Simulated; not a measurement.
**The self-interstitial Cd_i (4-fold void) in CdS (F-43m) at charge 0**

One charge state (0) of a self-interstitial in CdS (F-43m), run in a cell of 54 host atoms with 1 Cd put in.

Method: plane-wave PAW DFT, r2SCAN; relaxation and single points of a defect supercell.

## (1) Set-up

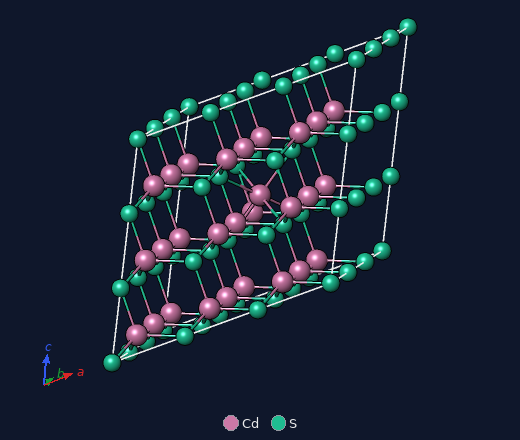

The starting structure, seen slightly off an axis (cadmium pink, sulfur teal). Bonds to atoms that aren't drawn are left out. Some periodic images of atoms are drawn too.

The cell holds 55 atoms: 28 Cd and 27 S. Its edges and angles: a = 12.471 Å, b = 12.471 Å, c = 12.471 Å, α = 60.0°, β = 60.0°, γ = 60.0°. It derives from CdS (space group F-43m). Nearest the centre at fractional (0.083, 0.750, 0.750): Cd55 at 0.00 Å, Cd17 at 2.55 Å, Cd13 at 2.55 Å, Cd5 at 2.55 Å, Cd35 at 2.55 Å, S52 at 2.94 Å, S48 at 2.94 Å, S54 at 2.94 Å.

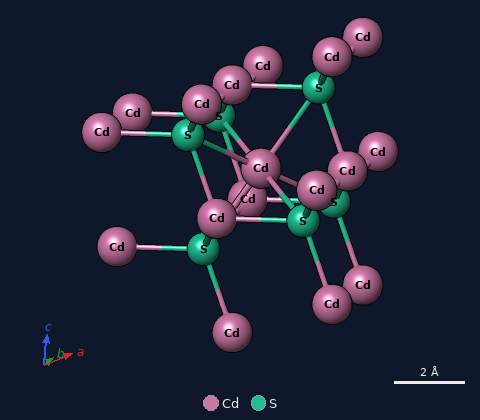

The atoms within 5 Å of the centre.

Screening for the image-charge correction: ε∞ = 6.49, ε0 = 10.34, computed on the host (DFPT, PBEsol, on the r2SCAN cell), and a cell off the functional's own equilibrium shifts the ionic part.

The cell's shortest repeat is 12.5 Å.

## (2) Relaxing the atoms, r2SCAN

Each atom starts 0.05 Å or so off its site in a random direction: a symmetric start keeps its symmetry, and would miss off-centre moves and Jahn–Teller distortions. Forces are taken at one point at (¼, ¼, ¼).

The input, q0.relax/input.yaml:

```yaml
crystal:
  lattice:
    - [0.0, 8.81802939, 8.81802939]
    - [8.81802939, 0.0, 8.81802939]
    - [8.81802939, 8.81802939, 0.0]
  atoms:
    - { symbol: Cd, position: [0.0, 0.0, 0.0] }
    - { symbol: S, position: [0.25, 0.25, 0.25] }
    - { symbol: Cd, position: [0.0, 0.0, 0.33333333] }
    - { symbol: S, position: [0.25, 0.25, 0.58333333] }
    - { symbol: Cd, position: [0.0, 0.0, 0.66666667] }
    - { symbol: S, position: [0.25, 0.25, 0.91666667] }
    - { symbol: Cd, position: [0.0, 0.33333333, 0.0] }
    - { symbol: S, position: [0.25, 0.58333333, 0.25] }
    - { symbol: Cd, position: [0.0, 0.33333333, 0.33333333] }
    - { symbol: S, position: [0.25, 0.58333333, 0.58333333] }
    - { symbol: Cd, position: [0.0, 0.33333333, 0.66666667] }
    - { symbol: S, position: [0.25, 0.58333333, 0.91666667] }
    - { symbol: Cd, position: [0.0, 0.66666667, 0.0] }
    - { symbol: S, position: [0.25, 0.91666667, 0.25] }
    - { symbol: Cd, position: [0.0, 0.66666667, 0.33333333] }
    - { symbol: S, position: [0.25, 0.91666667, 0.58333333] }
    - { symbol: Cd, position: [0.0, 0.66666667, 0.66666667] }
    - { symbol: S, position: [0.25, 0.91666667, 0.91666667] }
    - { symbol: Cd, position: [0.33333333, 0.0, 0.0] }
    - { symbol: S, position: [0.58333333, 0.25, 0.25] }
    - { symbol: Cd, position: [0.33333333, 0.0, 0.33333333] }
    - { symbol: S, position: [0.58333333, 0.25, 0.58333333] }
    - { symbol: Cd, position: [0.33333333, 0.0, 0.66666667] }
    - { symbol: S, position: [0.58333333, 0.25, 0.91666667] }
    - { symbol: Cd, position: [0.33333333, 0.33333333, 0.0] }
    - { symbol: S, position: [0.58333333, 0.58333333, 0.25] }
    - { symbol: Cd, position: [0.33333333, 0.33333333, 0.33333333] }
    - { symbol: S, position: [0.58333333, 0.58333333, 0.58333333] }
    - { symbol: Cd, position: [0.33333333, 0.33333333, 0.66666667] }
    - { symbol: S, position: [0.58333333, 0.58333333, 0.91666667] }
    - { symbol: Cd, position: [0.33333333, 0.66666667, 0.0] }
    - { symbol: S, position: [0.58333333, 0.91666667, 0.25] }
    - { symbol: Cd, position: [0.33333333, 0.66666667, 0.33333333] }
    - { symbol: S, position: [0.58333333, 0.91666667, 0.58333333] }
    - { symbol: Cd, position: [0.33333333, 0.66666667, 0.66666667] }
    - { symbol: S, position: [0.58333333, 0.91666667, 0.91666667] }
    - { symbol: Cd, position: [0.66666667, 0.0, 0.0] }
    - { symbol: S, position: [0.91666667, 0.25, 0.25] }
    - { symbol: Cd, position: [0.66666667, 0.0, 0.33333333] }
    - { symbol: S, position: [0.91666667, 0.25, 0.58333333] }
    - { symbol: Cd, position: [0.66666667, 0.0, 0.66666667] }
    - { symbol: S, position: [0.91666667, 0.25, 0.91666667] }
    - { symbol: Cd, position: [0.66666667, 0.33333333, 0.0] }
    - { symbol: S, position: [0.91666667, 0.58333333, 0.25] }
    - { symbol: Cd, position: [0.66666667, 0.33333333, 0.33333333] }
    - { symbol: S, position: [0.91666667, 0.58333333, 0.58333333] }
    - { symbol: Cd, position: [0.66666667, 0.33333333, 0.66666667] }
    - { symbol: S, position: [0.91666667, 0.58333333, 0.91666667] }
    - { symbol: Cd, position: [0.66666667, 0.66666667, 0.0] }
    - { symbol: S, position: [0.91666667, 0.91666667, 0.25] }
    - { symbol: Cd, position: [0.66666667, 0.66666667, 0.33333333] }
    - { symbol: S, position: [0.91666667, 0.91666667, 0.58333333] }
    - { symbol: Cd, position: [0.66666667, 0.66666667, 0.66666667] }
    - { symbol: S, position: [0.91666667, 0.91666667, 0.91666667] }
    - { symbol: Cd, position: [0.083333, 0.75, 0.75] }
  host:
    repeats: [3, 3, 3]
    atoms:
      - { symbol: Cd, position: [0.0, 0.0, 0.0] }
      - { symbol: S, position: [0.75, 0.75, 0.75] }
basis:
  ecutwfc: 500
  xc_grid: 2
hamiltonian:
  xc: r2scan
  pseudopotentials: { kind: paw, paw: { folder: soft_1 } }
kpoints:
  mp_grid: { grid: [1, 1, 1], shift: [0.25, 0.25, 0.25] }
scf:
  occupations: { method: fixed }
  max_iter: 80
output:
  forces: true
  charged_corrections:
    epsilon: 6.49
    static_epsilon: 10.34
    defect_position: [0.083333, 0.75, 0.75]
relax:
  f_tol: 0.02
  max_steps: 80
  random_displacement: { amplitude: 0.05, seed: 8017 }
checkpoint:
  write: "../q0.relax.run"
  compress: false
  write_wavefunctions: true
  write_every: 100000
```

Launch:

```bash
$ dft run input.yaml --threads 6 --pin off --max-ram 37683MiB --backend cuda --events-out ev --progress --plain --runs-dir out
```

Numbers of over 12 decimals in the logs are rounded to 6 here.

The log of the run:

```text
[... repeated set-up lines and file paths are left out, and long positions are rounded to six places ...]
Engine: dft, x86_64-unknown-linux-gnu
Pseudopotentials: kind: paw
Pseudopotential: Cd, paw, valence charge 20, recommended cutoff 500 eV (meta_gga), soft_1/Cd.paw
Pseudopotential: S, paw, valence charge 6, recommended cutoff 500 eV (meta_gga), soft_1/S.paw
Functional definition: r2SCAN
  parameter k0 = 0.174
  parameter k1 = 0.065
  parameter a1 = 4.9479
  exchange = r2scan_x(k0 = k0, k1 = k1, a1 = a1)
  correlation = r2scan_c
device memory: the entry about to start is reckoned to put 6.4 GiB on a device that reports 78.6 GiB free
GPU FFT provider: cuFFT
GPU libraries: cuBLAS 13.8.2, cuFFT 12.4.0, cuSOLVER 12.3.4
Crystal: 55 atoms, lattice volume = 1371.338 Å³
Basis set: ecut = 500 eV, 34717 PW (Γ), exchange–correlation on 192×192×192 points (8 copies of the dense FFT grid, shifted against one another)
Bands: 434, of which v1, the nominal top of the filled ones, is band 361 counted from 1 (360 counted from 0)
Symmetry: 1 space group operations
k-points: 1
Non-local potential: Cd, projectors of the file, l = 0: 3, l = 1: 2, l = 2: 2, l = 3: 1
Non-local potential: S, projectors of the file, l = 0: 2, l = 1: 2, l = 2: 1
PAW form: soft (Blöchl's): semilocal exchange-correlation on the pseudo side does not see the compensation charge
PAW frozen core: Cd, regenerated for the run's functional (the file was generated under x = pbe(κ = 0.804, μ = 0.219515), c = pbe(β = 0.066725))
PAW frozen core: S, regenerated for the run's functional (the file was generated under x = pbe(κ = 0.804, μ = 0.219515), c = pbe(β = 0.066725))
PAW one-centre angular grid: Cd, 590 points (default); XC on 160 Gauss nodes
PAW one-centre angular grid: S, 302 points (default); XC on 160 Gauss nodes
Initial density: superposition of atomic densities (chi_scale 0.1, normalization cell, long waves kept (reshape's long-wave potential 0.15 eV rms))
Initial wavefunctions: pseudopotential atomic-orbital guess
GPU buffer pool allocated for 884736 grid points (all kernels)
GPU transforms: local potential: pruned to the plane-wave sphere, on 90×90×90; band sums: pruned to the plane-wave sphere, on 96×96×96
Functional: x = r2scan, c = r2scan; τ floored in thin density (d = 2e-4 eV/Å³)
iter 1 solved again at ethr=1.64e-3 eV; its pass at ethr=3.10e-3 eV (dr2=1.19e1 eV) is discarded
SCF iter   1: F=—  HF=-256005.668626 eV  |F-HF|=—  |Δ(HF+E_count)|=         —  Δρ=3.10e-2  dr2=1.19e1  dr2_τ=4.88e-1  ethr=1.64e-3  ⟨swp⟩=1.0  Hψ=1734  notcnv=0  defer=64
preconditioner: auto → Resta (q_TF=auto, 2.452 Å⁻¹)  ε∞=4.3  [insulator: Δε(μ)=1.153 eV  Ē_g=12.382 eV  n_scr=330 (ndim 8)  ℏωp=22.4 eV  f_vac=0.082  ε∞_Penn≈4.3]
SCF iter   2: F=—  HF=-256005.046081 eV  |F-HF|=—  |Δ(HF+E_count)|=   6.23e-1  Δρ=1.58e-2  dr2=2.86e0  dr2_τ=2.39e-1  ethr=1.64e-3  ⟨swp⟩=3.0  Hψ=596  notcnv=0  defer=71
SCF iter   3: F=—  HF=-256005.599578 eV  |F-HF|=—  |Δ(HF+E_count)|=   5.53e-1  Δρ=5.04e-3  dr2=3.26e-1  dr2_τ=6.94e-3  ethr=3.95e-4  ⟨swp⟩=2.0  Hψ=528  notcnv=0  defer=71
SCF iter   4: F=—  HF=-256005.640829 eV  |F-HF|=—  |Δ(HF+E_count)|=   4.13e-2  Δρ=1.01e-3  dr2=1.52e-2  dr2_τ=8.93e-4  ethr=4.51e-5  ⟨swp⟩=3.0  Hψ=707  notcnv=0  defer=71
SCF iter   5: F=—  HF=-256005.654113 eV  |F-HF|=—  |Δ(HF+E_count)|=   1.33e-2  Δρ=3.45e-4  dr2=1.77e-3  dr2_τ=8.75e-5  ethr=2.10e-6  ⟨swp⟩=2.0  Hψ=733  notcnv=0  defer=71
SCF iter   6: F=—  HF=-256005.657919 eV  |F-HF|=—  |Δ(HF+E_count)|=   3.81e-3  Δρ=1.56e-4  dr2=3.33e-4  dr2_τ=1.69e-5  ethr=2.45e-7  ⟨swp⟩=2.0  Hψ=733  notcnv=0  defer=71
SCF iter   7: F=—  HF=-256005.657866 eV  |F-HF|=—  |Δ(HF+E_count)|=   5.30e-5  Δρ=3.78e-5  dr2=2.02e-5  dr2_τ=1.19e-6  ethr=4.62e-8  ⟨swp⟩=2.0  Hψ=795  notcnv=0  defer=71
SCF iter   8: F=-256005.657876 eV  HF=-256005.657876 eV  |F-HF|=1.11e-8  |Δ(HF+E_count)|=   1.01e-5  Δρ=8.53e-6  dr2=1.69e-6  dr2_τ=5.92e-8  ethr=1.39e-9  ⟨swp⟩=4.0  Hψ=1407  notcnv=0
SCF 1 converged in 8 iterations: F = -256005.657876 eV  dr2 = 1.69e-6
  greatest PAW one-centre occupation: 1.002 electrons in one spin orbital (limit 2), on the Cd atom at site 54 (counted from 0), in its partial waves of l = 0
relax step   1: F+E_penalty+E_count = -256005.65787626 eV  Δ(F+E_penalty+E_count) = +0.000e0 eV  max|allowed force component| = 1.785e0 eV/Å  Δτ_max = 0.0000 Å  (8 SCF iters, dr2 threshold 1.00e-5 eV, accepted)
[... the SCF cycles and remarks between the steps are left out from here to the last step ...]
relax step   2: F+E_penalty+E_count = -256007.07747251 eV  Δ(F+E_penalty+E_count) = -1.420e0 eV  max|allowed force component| = 2.567e-1 eV/Å  Δτ_max = 0.1950 Å  (6 SCF iters, dr2 threshold 1.00e-4 eV, accepted)
relax step   3: F+E_penalty+E_count = -256007.18143402 eV  Δ(F+E_penalty+E_count) = -1.040e-1 eV  max|allowed force component| = 2.359e-1 eV/Å  Δτ_max = 0.1227 Å  (7 SCF iters, dr2 threshold 4.12e-6 eV, accepted)
relax step   4: F+E_penalty+E_count = -256007.20389121 eV  Δ(F+E_penalty+E_count) = -2.246e-2 eV  max|allowed force component| = 3.568e-2 eV/Å  Δτ_max = 0.1249 Å  (7 SCF iters, dr2 threshold 3.48e-6 eV, accepted)
relax step   5: F+E_penalty+E_count = -256007.20548896 eV  Δ(F+E_penalty+E_count) = -1.598e-3 eV  max|allowed force component| = 5.305e-2 eV/Å  Δτ_max = 0.0761 Å  (8 SCF iters, accepted)
SCF iter   1: F=—  HF=-256006.923708 eV  |F-HF|=—  |Δ(HF+E_count)|=         —  Δρ=1.21e-3  dr2=1.20e-2  dr2_τ=4.75e-1  ethr=1.21e-5  ⟨swp⟩=6.0  Hψ=1126  notcnv=0  defer=71
SCF iter   2: F=—  HF=-256007.187300 eV  |F-HF|=—  |Δ(HF+E_count)|=   2.64e-1  Δρ=5.01e-4  dr2=1.53e-3  dr2_τ=3.22e-4  ethr=1.67e-6  ⟨swp⟩=4.0  Hψ=1066  notcnv=0  defer=71
SCF iter   3: F=—  HF=-256007.197243 eV  |F-HF|=—  |Δ(HF+E_count)|=   9.94e-3  Δρ=3.04e-4  dr2=6.35e-4  dr2_τ=7.66e-5  ethr=2.12e-7  ⟨swp⟩=2.0  Hψ=731  notcnv=0  defer=71
SCF iter   4: F=—  HF=-256007.188233 eV  |F-HF|=—  |Δ(HF+E_count)|=   9.01e-3  Δρ=4.93e-5  dr2=4.59e-5  dr2_τ=1.50e-6  ethr=8.80e-8  ⟨swp⟩=2.0  Hψ=731  notcnv=0  defer=64
SCF iter   5: F=—  HF=-256007.207737 eV  |F-HF|=—  |Δ(HF+E_count)|=   1.95e-2  Δρ=2.03e-5  dr2=5.90e-6  dr2_τ=1.22e-7  ethr=6.36e-9  ⟨swp⟩=2.0  Hψ=703  notcnv=0  defer=64
SCF iter   6: F=—  HF=-256007.207738 eV  |F-HF|=—  |Δ(HF+E_count)|=   7.46e-7  Δρ=7.51e-6  dr2=1.10e-6  dr2_τ=3.31e-8  ethr=8.17e-10  ⟨swp⟩=2.0  Hψ=731  notcnv=0  defer=64
SCF iter   7: F=-256007.207738 eV  HF=-256007.207738 eV  |F-HF|=1.78e-8  |Δ(HF+E_count)|=   7.74e-8  Δρ=1.68e-6  dr2=6.63e-8  dr2_τ=2.66e-9  ethr=1.39e-11  ⟨swp⟩=4.0  Hψ=1641  notcnv=0
SCF 6 converged in 7 iterations: F = -256007.207738 eV  dr2 = 6.63e-8
relax step   6: F+E_penalty+E_count = -256007.20773781 eV  Δ(F+E_penalty+E_count) = -2.249e-3 eV  max|allowed force component| = 1.715e-2 eV/Å  Δτ_max = 0.0340 Å  (7 SCF iters, accepted)
NSCF: frozen V_eff on 1 k-points
the band table was solved once a step of the walk had ended and its energy, with any forces and stress, was formed, with the checks that follow a solve (2270 applications of the Hamiltonian). They found nothing against the state; [...]
iter 1 solved again at ethr=9.15e-12 eV; its pass at ethr=3.10e-3 eV (dr2=6.61e-8 eV) is discarded
SCF iter   1: F=—  HF=-256007.207738 eV  |F-HF|=—  |Δ(HF+E_count)|=         —  Δρ=1.68e-6  dr2=6.63e-8  dr2_τ=2.66e-9  ethr=9.15e-12  ⟨swp⟩=2.0  Hψ=1568  notcnv=0
SCF iter   2: F=-256007.207738 eV  HF=-256007.207738 eV  |F-HF|=7.28e-10  |Δ(HF+E_count)|=   3.14e-9  Δρ=9.50e-7  dr2=2.22e-8  dr2_τ=4.49e-10  ethr=9.15e-12  ⟨swp⟩=4.0  Hψ=1161  notcnv=0
SCF 7 converged in 2 iterations: F = -256007.207738 eV  dr2 = 2.22e-8
NSCF: frozen V_eff on 1 k-points
the band table was solved once a step of the walk had ended and its energy, with any forces and stress, was formed, with the checks that follow a solve (1682 applications of the Hamiltonian). They found nothing against the state; [...]
SCF converged after 2 iterations
Free energy (F): -256007.207738 eV
Harris-Foulkes:  -256007.207738 eV  (|F-HF|=7.28e-10)
Internal energy: -256007.207738 eV  (E = F + TS)
E sigma→0 (E₀):  -256007.207738 eV
Fermi energy:    8.211285 eV
--- Per-component energies (eV) ---
  E_band       = -14948.106243
  E_kinetic    = 15189.841222
  E_local      = -113918.590524  (includes V_loc(G=0)·N_el)
  E_nonlocal   = 4330.550338
  E_hartree    = 51944.027926
  E_xc         = -6428.697455
  E_vxc        = -8471.341293  (∫ρ·V_xc dr)
  E_paw        = -132072.195170  (= ΣΔE_a)
  E_vpaw       = -16496.572839  (= ΣTr[D̂ρ^β])
  E_aug_tail   = 0.000383  (compensation charges beyond the density's cutoff)
  E_vtau       = 529.951449  (kinetic-family band-sum trace: ∫τ·v_τ [+ j·A + Jᵃ·Aᵃ] dr)
  E_ewald      = -75033.367345
  E_core_change = -18.777114  (= ΣΔE_core)
  E_smearing   = -0.000000  (= −TS)
  E_closure    = -0.000000  (closes the sum)
  Σ components = -256007.207738   (vs F -256007.207738, Δ=0.00e0)
--- Forces (eV/Å), atoms counted from 1 ---
  atom   1  Cd    -0.01099545     0.00296904    -0.00442698
  atom   2  S      0.00791451    -0.00829389     0.00133494
  [... 2 atoms left out ...]
  atom   5  Cd    -0.00556099    -0.00256549    -0.00268294
  [... 4 atoms left out ...]
  atom  10  S      0.01719075     0.00237737     0.00585524
  [... 1 atom left out ...]
  atom  12  S      0.00910501    -0.00325755     0.00404067
  atom  13  Cd    -0.00722812    -0.00086191    -0.00914468
  [... 3 atoms left out ...]
  atom  17  Cd    -0.00756303     0.00494478    -0.00292740
  [... 17 atoms left out ...]
  atom  35  Cd    -0.01120994    -0.00182417    -0.00555070
  [... 12 atoms left out ...]
  atom  48  S      0.01083936     0.00396232     0.01252037
  [... 3 atoms left out ...]
  atom  52  S      0.00942496     0.00056740     0.00724986
  [... 1 atom left out ...]
  atom  54  S      0.00889175     0.00188062     0.00407765
  atom  55  Cd    -0.00101101     0.00264206    -0.00085791
  max |Σ_I F_I| component: 4.92e-3 eV/Å
--- Band table (eV) ---
  k-point 0: bands = ["-97.9886", "-97.8148", "-97.8110", "-97.8056", [... 426 left out ...] "14.2815", "14.3109", "14.3113", "14.3371"]
--- Relaxed structure (6 steps of the walk, 6 accepted, 0 SCFs on fresh bases) ---
  F+E_penalty+E_count = -256007.20773781 eV   max|allowed force component| = 1.715e-2 eV/Å
  atoms:
    - { symbol: Cd, position: [-0.000535, 0.000250, -0.001135] }
    - { symbol: S, position: [0.251304, 0.250041, 0.248805] }
    [... 2 atoms left out ...]
    - { symbol: Cd, position: [-0.010296, 0.026872, 0.656009] }
    [... 4 atoms left out ...]
    - { symbol: S, position: [0.252416, 0.583513, 0.582098] }
    [... 1 atom left out ...]
    - { symbol: S, position: [0.249641, 0.583302, 0.915190] }
    - { symbol: Cd, position: [-0.010712, 0.657191, 0.026788] }
    [... 3 atoms left out ...]
    - { symbol: Cd, position: [-0.006901, 0.661200, 0.659439] }
    [... 17 atoms left out ...]
    - { symbol: Cd, position: [0.361704, 0.656828, 0.655176] }
    [... 12 atoms left out ...]
    - { symbol: S, position: [0.915954, 0.583430, 0.918280] }
    [... 3 atoms left out ...]
    - { symbol: S, position: [0.915860, 0.919407, 0.581974] }
    [... 1 atom left out ...]
    - { symbol: S, position: [0.915749, 0.916508, 0.915731] }
    - { symbol: Cd, position: [0.086423, 0.751568, 0.751471] }
```

It took 14 s on 1 × NVIDIA H100 80GB HBM3 with 6 threads of AMD EPYC 7R13 (Zen 3), shared host; peak memory 2.3 GiB.

Step by step:

```csv
step,energy less that of the first step (eV),largest force component (eV/Å)
1,0.0000,1.7853
2,-1.4196,0.2567
3,-1.5236,0.2359
4,-1.5460,0.0357
5,-1.5476,0.0530
6,-1.5499,0.0171
```

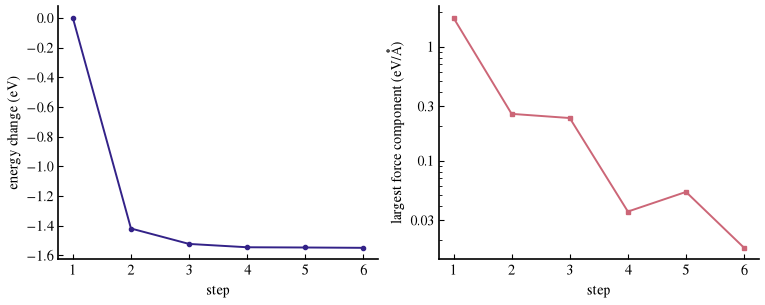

Energy and largest force along the relaxation.

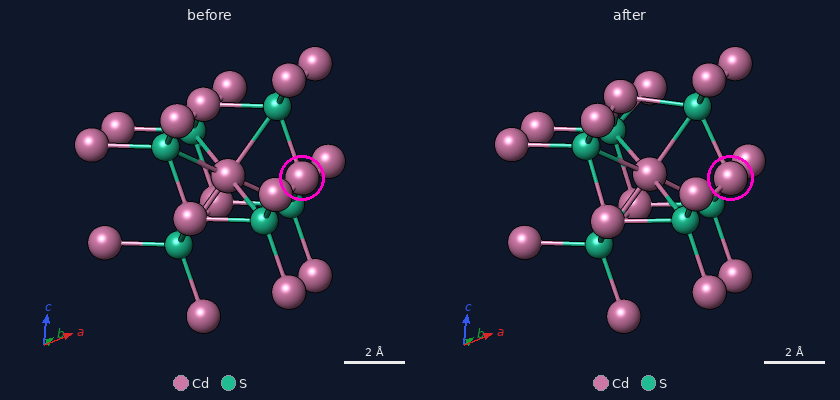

Before and after: the atoms that start within 5 Å of the centre. Cd35, which moves most, is ringed if it is among them.

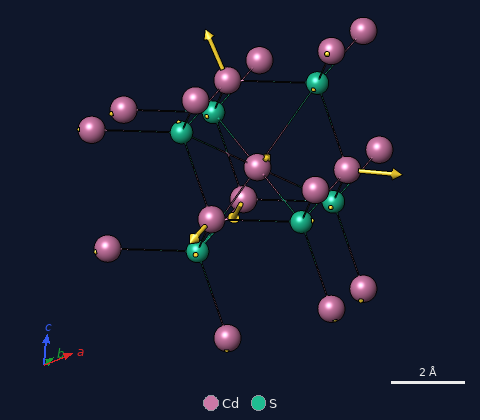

Displacements in the relaxation from the typed sites near the centre, exaggerated, the mean shift taken out; the longest in the cell stands for 0.29 Å.

The atoms that moved most (Å, from the sites as typed, ahead of the random displacement, the mean shift of all atoms taken out):

```csv
atom,dx,dy,dz,length
Cd35,-0.187,0.155,0.159,0.290
Cd13,0.154,0.148,-0.183,0.281
Cd5,0.144,-0.179,0.142,0.270
Cd17,-0.111,-0.118,-0.114,0.198
S28,-0.080,0.108,0.105,0.171
S44,0.099,0.105,-0.074,0.163
S40,0.095,-0.066,0.097,0.151
S46,-0.052,-0.047,-0.050,0.086
```

The largest force component ends at 0.0171 eV/Å, within the tolerance of 0.02 eV/Å. The energy fell by 1.55 eV, counted from the randomly displaced start.

Neighbours of Cd55 at the end:

```csv
atom,distance (Å)
Cd35,2.804
Cd13,2.805
Cd5,2.805
Cd17,2.808
S12,2.884
S16,2.894
S54,2.904
S10,2.976
S48,2.986
S52,2.999
```

(Part 1 of 2 ends here.)

[Logs are printed without paths, hosts, clocks, repeated set-up lines and the standing remarks that a program may print on its own settings, such as how far it seeks lower states.]

[Hosts, paths, dates, database ids (printed as entryN), source tags and the programs' standing remarks are cut or masked in the printed files.]

[A defect's name tells the site on which it was built; relaxed atoms can leave that site.]

[For some hosts the program warned that the k-mesh of the response run may be too coarse for force constants and the static dielectric constant; such warnings are not shown here.]
